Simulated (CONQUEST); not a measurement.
System: Zn, space group P6_3/mmc (No. 194).

Structure:
```
CELL_PARAMETERS angstrom
2.67000 0.00000 0.00000
0.00000 4.62458 0.00000
0.00000 0.00000 4.96600
ATOMIC_POSITIONS crystal
Zn 0.00000 0.33333 0.25000
Zn 0.50000 0.83333 0.25000
Zn 0.00000 0.66667 0.75000
Zn 0.50000 0.16667 0.75000
```

How it was computed, with CONQUEST 1.3: DFT in numerical atomic orbitals with pseudopotentials, no spin polarisation; energies at scaled volumes of the given cell, shape and fractions fixed, counted from the fit's minimum, third-order Birch-Murnaghan fit. Level: PBEsol.

- k mesh: 10×6×6
- occupations: Fermi–Dirac
- smearing width: 0.05 eV
- potentials: PseudoDojo NC PBEsol
- program settings: basis DZP, grid points 32,48,48

Describe the result: the energy against volume. The volume takes the values 14.41, 14.72, 15.02, 15.33, 15.64, 15.94, 16.25 Å³/atom.

A third-order Birch–Murnaghan fit gives V0 = 14.86 Å³/atom, B0 = 85.3 GPa and B′ = 5.9. The energy is 3.83 meV/atom at volume 14.41 Å³/atom and 28.24 meV/atom at 16.25 Å³/atom; the lowest computed point is at volume 14.72 Å³/atom (0.43 meV/atom).

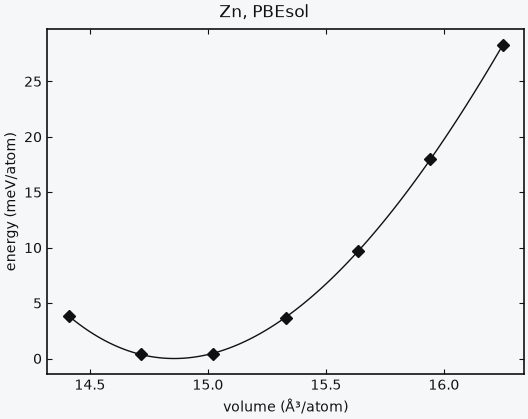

Caveats: shape and atomic fractions are frozen while scaling, which makes layered, chain and framework solids too stiff.

The PBEsol equation of state behind this took 6.9 min on one thread of Intel Xeon 6975P-C (Granite Rapids). The host was shared with other jobs, which can slow a run.
